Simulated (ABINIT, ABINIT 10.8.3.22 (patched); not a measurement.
**How slowly RPA converges: KF (Pm-3m)**

How does the RPA correlation energy of KF (Pm-3m) approach its basis limit?

Calculated with ABINIT 10.8.3.22 (patched build); LDA and many-body steps on it, plane waves.

### 1. The structure

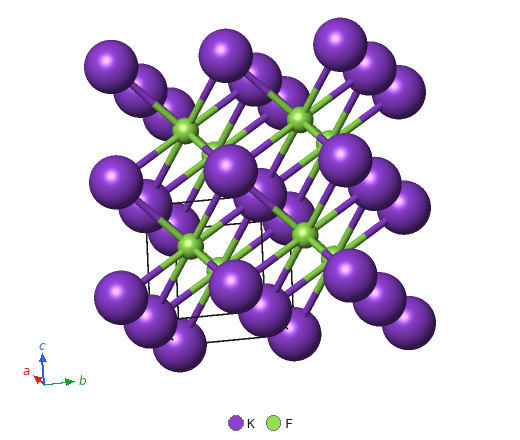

Start, viewed from a free direction; potassium purple, fluorine green. 2×2×2 cells are drawn. Some periodic images of atoms are drawn too.

Structure file:

```cif
data_structure
_symmetry_space_group_name_H-M 'P 1'
_symmetry_Int_Tables_number 1
_cell_length_a 3.2590
_cell_length_b 3.2590
_cell_length_c 3.2590
_cell_angle_alpha 90.000
_cell_angle_beta 90.000
_cell_angle_gamma 90.000
_cell_volume 34.61
loop_
_atom_site_label
_atom_site_type_symbol
_atom_site_fract_x
_atom_site_fract_y
_atom_site_fract_z
_atom_site_occupancy
K1 K 0.00000 0.00000 0.00000 1
F2 F 0.50000 0.50000 0.50000 1
```

The cell and positions are those that the Materials Project relaxed with its own functionals (PBE, PBE+U or r2SCAN), kept fixed. This is not the form that KF usually takes at ambient conditions.

### 2. Empty states on the mesh, 4×4×4 mesh, 166 bands

This step: ABINIT 10.8.3.22 (patched build); DFT, LDA, plane waves, norm-conserving pseudopotentials.

The sums over transitions need many empty states on a uniform mesh; this step solves for them.

The input, run.abi:

```
acell 3*1.0 Angstrom
rprim 
  3.258955000000 0.000000000000 0.000000000000
  0.000000000000 3.258955000000 0.000000000000
  0.000000000000 0.000000000000 3.258955000000
ntypat 2
znucl 19 9
natom 2
typat 1 2
xred 
  0.000000000000 0.000000000000 0.000000000000
  0.500000000000 0.500000000000 0.500000000000
pp_dirpath "pseudos"
pseudos "K.upf, F.upf"
ecut 36
ngkpt 4 4 4
nshiftk 1
shiftk 0 0 0
kptopt 1
chksymbreak 0
iscf -2
irdden 1
istwfk *1
nband 166
nbdbuf 14
tolwfr 1e-09
nstep 60
prtvol 0
indata_prefix "in"
outdata_prefix "out"
tmpdata_prefix "tmp"
```

Command:

```bash
$ abinit run.abi > log
```

Numbers of over 12 decimals in the logs are rounded to 6 here.

Output:

```text
.Version 10.8.3.22 of ABINIT. v10.8.2 released Aug 2026.

 Symmetries : space group Pm -3 m (#221); Bravais cP (primitive cubic)
[... echo of the input left out ...]
== DATASET  1 ==================================================================
-   mpi_nproc: 1, omp_nthreads: -1 (-1 if OMP is not activated)

--- !DatasetInfo
iteration_state: {dtset: 1, }
dimensions: {natom: 2, nkpt: 10, mband: 166, nsppol: 1, nspinor: 1, nspden: 1, mpw: 2469, }
cutoff_energies: {ecut:  36.0, pawecutdg:  -1.0, }
electrons: {nelect:   1.60000000E+01, charge:   0.00000000E+00, occopt:   1.00000000E+00, tsmear:   1.00000000E-02, }

 Real(R)+Recip(G) space primitive vectors, cartesian coordinates (Bohr,Bohr^-1):
 R(1)=  6.1585324  0.0000000  0.0000000  G(1)=  0.1623763  0.0000000  0.0000000
 R(2)=  0.0000000  6.1585324  0.0000000  G(2)=  0.0000000  0.1623763  0.0000000
 R(3)=  0.0000000  0.0000000  6.1585324  G(3)=  0.0000000  0.0000000  0.1623763
 Unit cell volume ucvol=  2.3357787E+02 bohr^3
 Angles (23,13,12)=  9.00000000E+01  9.00000000E+01  9.00000000E+01 degrees

 getcut: wavevector=  0.0000  0.0000  0.0000  ngfft=  36  36  36
         ecut(hartree)=     36.000   => boxcut(ratio)=   2.16426

--- Pseudopotential description ------------------------------------------------
- K Generated using ONCVPSP code by D. R. Hamann
- 19.00000   9.00000  180309                  znucl, zion, pspdat
12 -1012 2 -1 2170                            pspcod,pspxc,lmax,lloc,mmax
     nproj     2     2     2
  pspatm : epsatm=    8.21740868
         --- l  ekb(1:nproj) -->
             0   10.940065    0.829722
             1    4.437415    0.568178
             2   -3.386874   -1.066382
 pspatm: atomic psp has been read  and splines computed

- F Generated using ONCVPSP code by D. R. Hamann
-  9.00000   7.00000  201202                  znucl, zion, pspdat
12 -1012 2 -1 824                             pspcod,pspxc,lmax,lloc,mmax
     nproj     2     2     1
  pspatm : epsatm=    4.94580260
         --- l  ekb(1:nproj) -->
[...]
2   -2.364936
 pspatm: atomic psp has been read  and splines computed

--------------------------------------------------------------------------------

================================================================================
 prteigrs : about to open file out_EIG
 Non-SCF case, kpt    1 (  0.00000  0.00000  0.00000), residuals and eigenvalues=
  6.45E-11  9.58E-10  5.48E-11  4.42E-11  2.17E-10  1.19E-10  1.54E-10  1.14E-10
  9.93E-10  3.97E-10  5.13E-10  7.51E-11  5.51E-11  7.76E-11  5.99E-11  1.35E-10
  9.34E-10  7.42E-11  6.39E-10  7.55E-11  2.92E-10  5.18E-10  6.39E-10  1.15E-10
[...]
3.24E-04  5.26E-05  3.85E-04  1.46E-03  6.20E-04  4.18E-04
 -9.4696E-01 -6.4940E-01 -3.2977E-01 -3.2977E-01 -3.2977E-01  2.6363E-02
  2.6363E-02  2.6363E-02  2.4640E-01  3.2642E-01  3.2642E-01  5.3178E-01
[...]
5.4276E+00  5.4278E+00  5.4291E+00  5.4292E+00  5.4294E+00  5.4662E+00
  5.4670E+00  5.4689E+00  5.4795E+00  5.4982E+00
 prteigrs : prtvol=0 or 1, do not print more k-points.

--- !ResultsGS
iteration_state: {dtset: 1, }
comment   : Summary of ground state results
lattice_vectors:
- [  6.1585324,   0.0000000,   0.0000000, ]
- [  0.0000000,   6.1585324,   0.0000000, ]
- [  0.0000000,   0.0000000,   6.1585324, ]
lattice_lengths: [   6.15853,    6.15853,    6.15853, ]
lattice_angles: [ 90.000,  90.000,  90.000, ] # degrees, (23, 13, 12)
lattice_volume:   2.3357787E+02
convergence: {deltae:  0.000E+00, res2:  0.000E+00, residm:  9.978E-10, diffor:  0.000E+00, }
etotal    :  -5.46080978E+01
entropy   :   0.00000000E+00
fermie    :   2.82244235E-02
cartesian_stress_tensor: null
pressure_GPa: null
xred      :
- [  0.0000E+00,   0.0000E+00,   0.0000E+00,  K]
- [  5.0000E-01,   5.0000E-01,   5.0000E-01,  F]
cartesian_forces: null
force_length_stats: {min: null, max: null, mean: null, }

 Integrated electronic density in atomic spheres:
 ------------------------------------------------
 Atom  Sphere_radius  Integrated_density
[...]
================================================================================

 ----iterations are completed or convergence reached----

 Mean square residual over all n,k,spin=   32.228E-11; max=  99.781E-11
 reduced coordinates (array xred) for    2 atoms
       0.000000000000      0.000000000000      0.000000000000
       0.500000000000      0.500000000000      0.500000000000

 cartesian coordinates (angstrom) at end:
    1      0.000000     0.000000     0.000000
    2      1.629477     1.629477     1.629477
 length scales=  1.889726125908  1.889726125908  1.889726125908 bohr
              =  1.000000000000  1.000000000000  1.000000000000 angstroms
 prteigrs : about to open file out_EIG
 Eigenvalues (hartree) for nkpt=  10  k points:
 kpt#   1, nband=166, wtk=  0.01563, kpt=  0.0000  0.0000  0.0000 (reduced coord)
[...]
5.12642    5.12642    5.12905    5.12905    5.12905    5.13475    5.14361    5.14361
   5.22689    5.22689    5.22689    5.42762    5.42764    5.42779    5.42911    5.42916
   5.42941    5.46624    5.46701    5.46887    5.47955    5.49824
 prteigrs : prtvol=0 or 1, do not print more k-points.

== END DATASET(S) ==============================================================
================================================================================

 -outvars: echo values of variables after computation  --------
            nband         166
             nkpt          10
          spgroup         221
 [... the other variables as echoed above ...]

 Calculation completed.
```

Wall time 1.8 min (1 MPI rank of Arm Neoverse V1, shared host); peak memory 0.12 GiB.

This step gave:

* gap: 5.937 eV
* k of the valence top: 0.5, 0.5, 0
* k of the conduction bottom: 0, 0, 0
* least direct gap: 5.988 eV
* k points computed: 10
* lowest point of the top converged band, above the valence top: 139.1969 eV

On this mesh the gap is 5.937 eV.

The density comes from a self-consistent run that is not shown.

### 3. RPA energy: 4×4×4 mesh, 31 bands, screening to 54.4 eV

The RPA dielectric matrix is built and inverted for each q.

This step: RPA screening on LDA, plane waves, norm-conserving pseudopotentials.

run.abi: that of step 2 with these lines changed.

```diff
@@ -20,10 +20,15 @@
 chksymbreak 0
-iscf -2
-irdden 1
 istwfk *1
-nband 166
-nbdbuf 14
-tolwfr 1e-09
-nstep 60
-prtvol 0
+occopt 1
+irdwfk 1
+optdriver 3
+nband 31
+ecuteps 2
+inclvkb 2
+awtr 1
+symchi 1
+gwcalctyp 1
+nfreqre 0
+nfreqim 8
+gwrpacorr 1
 indata_prefix "in"
```

Command:

```bash
$ abinit run.abi > log
```

Output:

```text
.Version 10.8.3.22 of ABINIT. v10.8.2 released Aug 2026.

 Symmetries : space group Pm -3 m (#221); Bravais cP (primitive cubic)
[... echo of the input left out ...]
== DATASET  1 ==================================================================
-   mpi_nproc: 1, omp_nthreads: -1 (-1 if OMP is not activated)

--- !DatasetInfo
iteration_state: {dtset: 1, }
dimensions: {natom: 2, nkpt: 10, mband: 31, nsppol: 1, nspinor: 1, nspden: 1, mpw: 2469, }
cutoff_energies: {ecut:  36.0, pawecutdg:  -1.0, }
electrons: {nelect:   1.60000000E+01, charge:   0.00000000E+00, occopt:   1.00000000E+00, tsmear:   1.00000000E-02, }

 SCREENING: Calculation of the susceptibility and dielectric matrices

 Based on a program developped by R.W. Godby, V. Olevano, G. Onida, and L. Reining.
 Incorporated in ABINIT by V. Olevano, G.-M. Rignanese, and M. Torrent.
.Using double precision arithmetic ; gwpc =  8

[... cell and pseudopotentials left out ...]
--------------------------------------------------------------------------------

 ==== K-mesh for the wavefunctions ====
 Number of points in the irreducible wedge :    10
[... list of points left out ...]
 Together with 48 symmetry operations and time-reversal symmetry
 yields    64 points in the full Brillouin Zone.

 ==== Q-mesh for the screening function ====
 Number of points in the irreducible wedge :    10
[... list of points left out ...]
 Together with 48 symmetry operations and time-reversal symmetry
 yields    64 points in the full Brillouin Zone.

 setmesh: FFT mesh size selected  =    24x   24x   24
          total number of points  =        13824

 vcoul_init : cutoff-mode = AUXILIARY_FUNCTION
 q-points for optical limit:   1
     1)      0.000010    0.000020    0.000030

- screening: taking advantage of time-reversal symmetry
- Maximum band index for partially occupied states nbvw = 8
- Remaining bands to be divided among processors   nbcw = 23
- Number of bands treated by each node ~23

 Number of electrons calculated from density =   16.0000; Expected =   16.0000
 average of density, n =  0.068500
 r_s =    1.5161
 omega_plasma =   25.2464 [eV]

 calculating chi0 at frequencies [eV] :
  1    0.000000E+00    0.000000E+00
  2    0.000000E+00    1.343289E+03
  3    0.000000E+00    2.404413E+02
[...]
8    0.000000E+00    3.079585E+00
  9    0.000000E+00    5.512287E-01

--------------------------------------------------------------------------------
  q-point number  1        q = ( 0.000000, 0.000000, 0.000000) [r.l.u.]
--------------------------------------------------------------------------------
[... chi0 elements left out ...]
  [... further frequencies ...]

 For q-point:  0.000010 0.000020 0.000030
  dielectric constant =   2.1077
  dielectric constant without local fields =   2.2872

  Average fulfillment of the sum rule on Im[epsilon] for q-point    1 :     39.16  [%]
[... wings left out ...]
  q-point number  2        q = ( 0.250000, 0.000000, 0.000000) [r.l.u.]
--------------------------------------------------------------------------------
[... chi0 elements left out ...]
  [... further frequencies ...]

  Average fulfillment of the sum rule on Im[epsilon] for q-point    2 :     55.66  [%]

 [... 8 further q-points ...]
```

Run time: 11 s. Hardware: 1 MPI rank; peak memory 0.14 GiB.

Numbers from this step:

```
ε∞ with local fields, on this mesh, along the program's q direction : 2.108
the same without local fields                                       : 2.287
plasma frequency                                                    : 25.25 eV
plane waves in the screening matrix                                 : 27
RPA correlation energy                                              : -5.637 eV
```

Local fields lower ε∞ by 8 %. On a Γ-centred mesh this coarse the value itself is usually too large, while a short band sum pulls it down.

### 4. RPA energy: 4×4×4 mesh, 59 bands, screening to 89.8 eV

run.abi: that of step 3 with these lines changed.

```diff
@@ -24,4 +24,4 @@
 optdriver 3
-nband 31
-ecuteps 2
+nband 59
+ecuteps 3.3
 inclvkb 2
```

Command:

```bash
$ abinit run.abi > log
```

Output:

```text
.Version 10.8.3.22 of ABINIT. v10.8.2 released Aug 2026.

 Symmetries : space group Pm -3 m (#221); Bravais cP (primitive cubic)
[... echo of the input left out ...]
== DATASET  1 ==================================================================
-   mpi_nproc: 1, omp_nthreads: -1 (-1 if OMP is not activated)

--- !DatasetInfo
iteration_state: {dtset: 1, }
dimensions: {natom: 2, nkpt: 10, mband: 59, nsppol: 1, nspinor: 1, nspden: 1, mpw: 2469, }
cutoff_energies: {ecut:  36.0, pawecutdg:  -1.0, }
electrons: {nelect:   1.60000000E+01, charge:   0.00000000E+00, occopt:   1.00000000E+00, tsmear:   1.00000000E-02, }

 SCREENING: Calculation of the susceptibility and dielectric matrices

 Based on a program developped by R.W. Godby, V. Olevano, G. Onida, and L. Reining.
 Incorporated in ABINIT by V. Olevano, G.-M. Rignanese, and M. Torrent.
.Using double precision arithmetic ; gwpc =  8

[... cell and pseudopotentials left out ...]
--------------------------------------------------------------------------------

 ==== K-mesh for the wavefunctions ====
 Number of points in the irreducible wedge :    10
[...]
- Number of bands treated by each node ~51

 Number of electrons calculated from density =   16.0000; Expected =   16.0000
 average of density, n =  0.068500
 r_s =    1.5161
 omega_plasma =   25.2464 [eV]

 calculating chi0 at frequencies [eV] :
  1    0.000000E+00    0.000000E+00
  2    0.000000E+00    1.343289E+03
  3    0.000000E+00    2.404413E+02
[...]
8    0.000000E+00    3.079585E+00
  9    0.000000E+00    5.512287E-01

--------------------------------------------------------------------------------
  q-point number  1        q = ( 0.000000, 0.000000, 0.000000) [r.l.u.]
--------------------------------------------------------------------------------
[... chi0 elements left out ...]
  [... further frequencies ...]

 For q-point:  0.000010 0.000020 0.000030
  dielectric constant =   2.1081
  dielectric constant without local fields =   2.3130

  Average fulfillment of the sum rule on Im[epsilon] for q-point    1 :     56.22  [%]
[... wings left out ...]
  q-point number  2        q = ( 0.250000, 0.000000, 0.000000) [r.l.u.]
--------------------------------------------------------------------------------
[... chi0 elements left out ...]
  [... further frequencies ...]

  Average fulfillment of the sum rule on Im[epsilon] for q-point    2 :     68.64  [%]

 [... 8 further q-points ...]
```

Elapsed: 30 s, on 1 MPI rank; peak memory 0.21 GiB.

This step gave:

- ε∞ with local fields, on this mesh, along the program's q direction: 2.108
- the same without local fields: 2.313
- plasma frequency: 25.25 eV
- plane waves in the screening matrix: 81
- RPA correlation energy: -11.47 eV

### 5. RPA energy: 4×4×4 mesh, 101 bands, screening to 136.1 eV

run.abi: that of step 4 with these lines changed.

```diff
@@ -24,4 +24,4 @@
 optdriver 3
-nband 59
-ecuteps 3.3
+nband 101
+ecuteps 5
 inclvkb 2
```

Command:

```bash
$ abinit run.abi > log
```

Output:

```text
.Version 10.8.3.22 of ABINIT. v10.8.2 released Aug 2026.

 Symmetries : space group Pm -3 m (#221); Bravais cP (primitive cubic)
[... echo of the input left out ...]
== DATASET  1 ==================================================================
-   mpi_nproc: 1, omp_nthreads: -1 (-1 if OMP is not activated)

--- !DatasetInfo
iteration_state: {dtset: 1, }
dimensions: {natom: 2, nkpt: 10, mband: 101, nsppol: 1, nspinor: 1, nspden: 1, mpw: 2469, }
cutoff_energies: {ecut:  36.0, pawecutdg:  -1.0, }
[...]
[... chi0 elements left out ...]
  [... further frequencies ...]

 For q-point:  0.000010 0.000020 0.000030
  dielectric constant =   2.1083
  dielectric constant without local fields =   2.3194

  Average fulfillment of the sum rule on Im[epsilon] for q-point    1 :     70.08  [%]
[... wings left out ...]
  q-point number  2        q = ( 0.250000, 0.000000, 0.000000) [r.l.u.]
--------------------------------------------------------------------------------
[... chi0 elements left out ...]
  [... further frequencies ...]

  Average fulfillment of the sum rule on Im[epsilon] for q-point    2 :     78.45  [%]

 [... 8 further q-points ...]
```

Wall time 72 s (1 MPI rank); peak memory 0.32 GiB.

Numbers from this step:

* ε∞ with local fields, on this mesh, along the program's q direction: 2.108
* the same without local fields: 2.319
* plasma frequency: 25.25 eV
* plane waves in the screening matrix: 123
* RPA correlation energy: -14.73 eV

### 6. RPA energy: 4×4×4 mesh, 152 bands, screening to 179.6 eV

run.abi: that of step 5 with these lines changed.

```diff
@@ -24,4 +24,4 @@
 optdriver 3
-nband 101
-ecuteps 5
+nband 152
+ecuteps 6.6
 inclvkb 2
```

Command:

```bash
$ abinit run.abi > log
```

Output:

```text
.Version 10.8.3.22 of ABINIT. v10.8.2 released Aug 2026.

 Symmetries : space group Pm -3 m (#221); Bravais cP (primitive cubic)
[... echo of the input left out ...]
== DATASET  1 ==================================================================
-   mpi_nproc: 1, omp_nthreads: -1 (-1 if OMP is not activated)

--- !DatasetInfo
iteration_state: {dtset: 1, }
dimensions: {natom: 2, nkpt: 10, mband: 152, nsppol: 1, nspinor: 1, nspden: 1, mpw: 2469, }
cutoff_energies: {ecut:  36.0, pawecutdg:  -1.0, }
[...]
[... chi0 elements left out ...]
  [... further frequencies ...]

 For q-point:  0.000010 0.000020 0.000030
  dielectric constant =   2.1062
  dielectric constant without local fields =   2.3212

  Average fulfillment of the sum rule on Im[epsilon] for q-point    1 :     78.35  [%]
[... wings left out ...]
  q-point number  2        q = ( 0.250000, 0.000000, 0.000000) [r.l.u.]
--------------------------------------------------------------------------------
[... chi0 elements left out ...]
  [... further frequencies ...]

  Average fulfillment of the sum rule on Im[epsilon] for q-point    2 :     84.18  [%]

 [... 8 further q-points ...]
```

Run time: 2.9 min. Hardware: 1 MPI rank; peak memory 0.45 GiB.

This step gave:

```yaml
eps_infinity_with_local_fields_on_this_mesh_along_the_program_s_q_direction: 2.106
the_same_without_local_fields: 2.321
plasma_frequency: 25.25 eV
plane_waves_in_the_screening_matrix: 179
rpa_correlation_energy: -17.49 eV
```

### 7. RPA energy: 4×4×4 mesh, 59 bands, screening to 136.1 eV, 4 frequencies

run.abi: that of step 6 with these lines changed.

```diff
@@ -24,4 +24,4 @@
 optdriver 3
-nband 152
-ecuteps 6.6
+nband 59
+ecuteps 5
 inclvkb 2
@@ -31,3 +31,3 @@
 nfreqre 0
-nfreqim 8
+nfreqim 4
 gwrpacorr 1
```

Command:

```bash
$ abinit run.abi > log
```

Output:

```text
.Version 10.8.3.22 of ABINIT. v10.8.2 released Aug 2026.

 Symmetries : space group Pm -3 m (#221); Bravais cP (primitive cubic)
[... echo of the input left out ...]
== DATASET  1 ==================================================================
-   mpi_nproc: 1, omp_nthreads: -1 (-1 if OMP is not activated)

--- !DatasetInfo
iteration_state: {dtset: 1, }
dimensions: {natom: 2, nkpt: 10, mband: 59, nsppol: 1, nspinor: 1, nspden: 1, mpw: 2469, }
cutoff_energies: {ecut:  36.0, pawecutdg:  -1.0, }
[...]
[... chi0 elements left out ...]
  [... further frequencies ...]

 For q-point:  0.000010 0.000020 0.000030
  dielectric constant =   2.1051
  dielectric constant without local fields =   2.3130

  Average fulfillment of the sum rule on Im[epsilon] for q-point    1 :     54.95  [%]
[... wings left out ...]
  q-point number  2        q = ( 0.250000, 0.000000, 0.000000) [r.l.u.]
--------------------------------------------------------------------------------
[... chi0 elements left out ...]
  [... further frequencies ...]

  Average fulfillment of the sum rule on Im[epsilon] for q-point    2 :     68.14  [%]

 [... 8 further q-points ...]
```

Run time: 32 s. Hardware: 1 MPI rank; peak memory 0.21 GiB.

Numbers from this step:

```
ε∞ with local fields, on this mesh, along the program's q direction : 2.105
the same without local fields                                       : 2.313
plasma frequency                                                    : 25.25 eV
plane waves in the screening matrix                                 : 123
RPA correlation energy                                              : -12.63 eV
```

### 8. The rungs together

Times are wall times on 1 MPI rank of Arm Neoverse V1, shared host, good to a factor of about two.

| bands | cutoff (eV) | plane waves | frequencies | E_c (eV/atom) | time |
| --- | --- | --- | --- | --- | --- |
| 31 | 54.4 | 27 | 8 | -2.819 | 11 s |
| 59 | 89.8 | 81 | 8 | -5.735 | 30 s |
| 101 | 136.1 | 123 | 8 | -7.366 | 72 s |
| 152 | 179.6 | 179 | 8 | -8.744 | 2.9 min |
| 59 | 136.1 | 123 | 4 | -6.316 | 32 s |

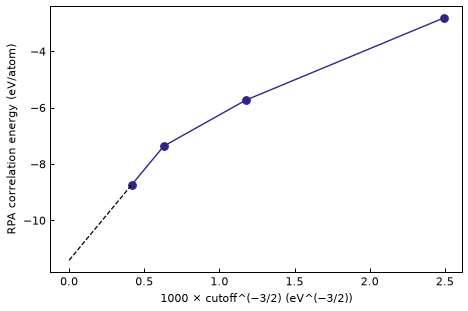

Correlation energy against the cutoff to the power −3/2; dashed, the line to the limit.

### 9. What came out

```yaml
4x4x4_mesh_31_bands_screening_to_54p4_ev: -2.819 eV/atom
4x4x4_mesh_59_bands_screening_to_89p8_ev: -5.735 eV/atom
4x4x4_mesh_101_bands_screening_to_136p1_ev: -7.366 eV/atom
4x4x4_mesh_152_bands_screening_to_179p6_ev: -8.744 eV/atom
limit_by_the_two_highest_rungs: -11.42 eV/atom
```

In words: Rows off the diagonal of bands and cutoff are checks and stay out of the ladder. The energy is still falling: −1.379 eV/atom over the last rung. A line in cutoff^(−3/2) puts the limit near -11.42 eV/atom, 31 % beyond the top rung; the pair below gives -9.25, so the estimate is rough. The value holds the valence electrons of these pseudopotentials alone, on one mesh; differences between structures converge far faster than the total.

[Paths, hosts, dates, memory and timing lines, banners, echoed tables and standing remarks are left out of the program output.]

[Logs are printed without paths, hosts, clocks, repeated set-up lines and the standing remarks that a program may print on its own settings, such as how far it seeks lower states.]

[Runs of the session that timed out or met a known fault of the program may be left out.]

[Hosts, paths, dates, database ids (printed as entryN), source tags and the programs' standing remarks are cut or masked in the printed files.]

[G0W0 gaps are taken among the corrected bands and points alone; a level outside them can change the order at an edge.]

[Where the unnamed code stands beside ABINIT at settings called matched, ABINIT's density can come from a denser mesh and the files from another edition; pairs whose starting gaps differed by over 0.03 eV were left out, so agreement reads better than it is.]
